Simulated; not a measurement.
**Predicting a coupling of GdSe from a short series in isotropic strain**

How does one exchange coupling of GdSe follow strain? One row of the series is withheld as a test of the fit.

Calculated with an electronic-structure code; PBEsol with U = 6 eV on Gd f; plane-wave spin-polarised DFT, collinear, default PAW files, exchange couplings from one run's states.

## Step 1: The starting structure

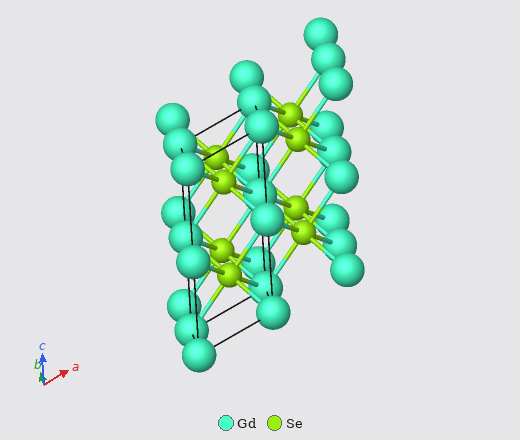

The starting structure, seen slightly off an axis (gadolinium teal, selenium green). 2×2×1 cells are drawn. Bonds to atoms that aren't drawn are left out. Some periodic images of atoms are drawn too.

As a file:

```cif
data_structure
_symmetry_space_group_name_H-M 'P 1'
_symmetry_Int_Tables_number 1
_cell_length_a 4.0807
_cell_length_b 4.0807
_cell_length_c 8.1614
_cell_angle_alpha 60.000
_cell_angle_beta 60.000
_cell_angle_gamma 60.000
_cell_volume 96.10
loop_
_atom_site_label
_atom_site_type_symbol
_atom_site_fract_x
_atom_site_fract_y
_atom_site_fract_z
_atom_site_occupancy
Gd1 Gd 0.00000 0.00000 0.00000 1
Gd2 Gd 0.00000 0.00000 0.50000 1
Se3 Se 0.50000 0.50000 0.25000 1
Se4 Se 0.50000 0.50000 0.75000 1
```

## Step 2: The reference run

The input, input.yaml:

```yaml
crystal:
  lattice:
    - [0.0, 2.8855, 2.8855]
    - [2.8855, 0.0, 2.8855]
    - [5.771, 5.771, 0.0]
  atoms:
    - { symbol: Gd, position: [0.0, 0.0, 0.0], spin: 7.1 }
    - { symbol: Gd, position: [0.0, 0.0, 0.5], spin: -7.1 }
    - { symbol: Se, position: [0.5, 0.5, 0.25] }
    - { symbol: Se, position: [0.5, 0.5, 0.75] }
magnetization:
  spin_polarized: true
kpoints:
  mp_grid: { grid: [8, 8, 4] }
  band_path:
    path:
      - [0.0, 0.0, 0.0]
      - [0.0, 0.0, -0.5]
      - [0.3125, 0.625, 0.125]
      - [0.3125, 0.6875, 0.5]
      - [0.5, 0.5, 0.5]
      - [0.0, 0.0, 0.0]
      - [0.34375, 0.6875, 0.6875]
    npoints: 11
hamiltonian:
  xc: pbesol
  hubbard:
    sites: [{ species: Gd, l: f, u_eff: 6.0 }]
    projectors: ortho-atomic
scf:
  occupations: { method: fermi_dirac, width: 0.05 }
  lower_state_search: "off"
output:
  write_bands: true
  eigenstates:
    nscf_kmesh: { grid: [8, 8, 4] }
    top_band: c102
    exchange_couplings: { magnetic: [{ species: Gd }] }
checkpoint:
  read: ground.run
```

The run is started by

```sh
> dft run input.yaml --threads 4 --pin off --max-ram 8192MiB --backend cpu --events-out ev --progress --plain --runs-dir out
```

Numbers of over 12 decimals in the logs are rounded to 6 here.

Log:

```text
[...]
k-point 1 ↑: bands = [... 30 lower, 10.5965, 11.0548, 11.0548, 14.2360, 14.3923, 14.3923, 15.4069, 15.6928, ... 12 higher]
  k-point 2 ↑: bands = [... 30 lower, 10.1323, 10.3877, 10.3877, 14.3028, 14.8001, 14.8001, 14.9618, 15.6448, ... 12 higher]
  k-point 34 ↓: bands = [... 30 lower, 9.7028, 9.7268, 9.7313, 15.0321, 15.4236, 15.4424, 15.6091, 16.4539, ... 12 higher]
Occupation matrices written to <dir>
[key lines of the parts left out:]
SCF converged after 2 iterations
Magnetization: -0.0000 μB (34.0000 up, 34.0000 down)
Free energy (F): -29311.404162 eV
Fermi energy:    14.336214 eV
```

It took 4 min on 4 threads of Arm Neoverse V2, shared host; peak memory 3 GiB.

The state is antiferromagnetic, the couplings are taken by the formula for constrained moments, and E = −Σ J_ij e_i·e_j over ordered pairs of unit vectors. The series follows the Gd–Gd pairs at 5.77 Å that are the strongest in this run. The other runs scale the cell and the atoms with it by 1 + ε, without relaxing, and converge the same order anew.

## Step 3: The series

| strain ε (%) | J (meV) | mean-field temperature (K) | largest moment (μB) | cheapest rotation on the mesh | gap |
| --- | --- | --- | --- | --- | --- |
| -4 | -1.731 | 114 | 7.06 | negative | none |
| -2 | -1.631 | 113 | 7.09 | negative | none |
| 0 | -1.574 | 112 | 7.11 | negative | none |
| +2 | ? | ? | ? | ? | ? |
| +4 | -1.527 | 114 | 7.17 | negative | none |

Not in the table, since the run failed, left the order or spin state, lacked empty bands or strained the cell another way: uniaxial strain -3 % (along the conventional c) (J = -1.62 meV, largest moment 7.08 μB) and uniaxial strain +3 % (along the conventional c) (J = -1.58 meV, largest moment 7.12 μB). The cheapest rotation is the lowest energy of a small turn of the moments; a negative one marks a state that is not the lowest by its couplings. Wanted: J at strain ε = +2 %.

## Step 4: The fit

J is a net of several terms, and no law is assured; as a first guess try a power of the distance, |J| ∝ d^(−n), a straight line of ln|J| against ln(1 + ε): ln|J| = a + b ln(1 + ε), with n = −b.

| x = ln(1 + ε) | y = ln\|J\| | x − x̄ | y − ȳ | fit |
| --- | --- | --- | --- | --- |
| -0.04082 | 0.5487 | -0.0354 | 0.0700 | 0.5318 |
| -0.02020 | 0.4892 | -0.0148 | 0.0105 | 0.5008 |
| 0 | 0.4536 | 0.00545 | -0.0251 | 0.4705 |
| 0.03922 | 0.4233 | 0.0447 | -0.0554 | 0.4117 |

With x̄ = -0.005451 and ȳ = 0.4787, least squares gives b = Σ(x − x̄)(y − ȳ)/Σ(x − x̄)² = -1.500 and a = ȳ − b x̄ = 0.4705. At x = 0.01980 the line gives y = 0.4408, so J = -1.55 meV.

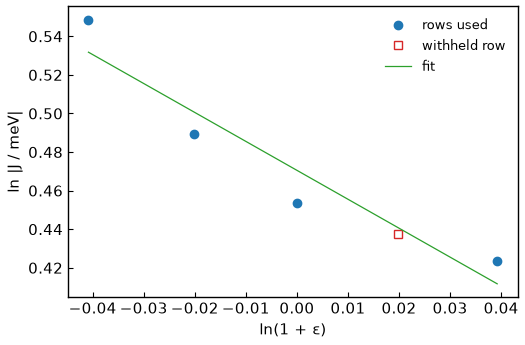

The straight-line fit, with the withheld run beside it.

## Step 5: Summary of results

| Property | Result |
| --- | --- |
| J predicted by the fit | -1.55 meV |
| J of the withheld run | -1.55 meV |
| mean-field temperature of the withheld run | 113 K |
| largest moment of the withheld run | 7.14 μB |
| its cheapest rotation and gap | negative, none |

In words: The fit predicts -1.55 meV, and the withheld run gave -1.55 meV: a miss of under 1 %. The line holds the rows used within 2 % of J. The mean exponent is n = 1.5; between neighbouring rows it runs from 0.77 to 2.9. In 5 of the 5 runs the program gave no Tyablikov temperature (state not lowest). In every row the state is not the lowest by its own couplings, so another order may lie lower. Where the cheapest rotation is negative the state is not the lowest by its own couplings, or nearly so, and the mean-field temperature can be that of another order; the fit is made on J alone.

Caveats: Computed site moments are counted inside spheres whose size follows the cell. Atoms were strained with the cell and not relaxed. Couplings of f moments are uncertain: rigid ones can be several times the constrained ones, and both can miss. Temperatures are mean-field values for classical spins, which lie above the model's own transition. Against total energies, these couplings put the other orders at 15 meV («ferro +», self-consistent 17) and 20 meV («antiferro q=(0,1/2,1/2) +−», self-consistent 21) a magnetic atom above «antiferro q=(0,0,1/2) +−» (free energies at a smearing of 0.05 eV; pairs out to 10.8 Å, the last 1 Å of which moves the sums by up to 1.4 meV; q in fractions of the reciprocal vectors of the smallest cell). The cell is a database entry; whether it is the phase that this substance takes at low temperature was not checked, so the results belong to this structure alone. Left out of this account: 1 Monte Carlo run that failed a check (kept pairs that miss the full mean field or do not join the spins in all directions, a cold end out of equilibrium, or a doubtful anisotropy). The program's own search for lower states was off in the run that this rests on. The 4f shell is half filled, so it carries no orbital moment to first order.

[Logs and program files are shortened in this print: banners, set-up blocks, solver, clock and traceback lines can be left out without a mark of their own.]

[Logs are printed without paths, hosts, clocks, repeated set-up lines and the standing remarks that a program may print on its own settings, such as how far it seeks lower states.]

[Hosts, paths, dates, database ids (printed as entryN), source tags and the programs' standing remarks are cut or masked in the printed files.]

[Where a cell is said to come from a database of computed structures, the database is the Materials Project.]
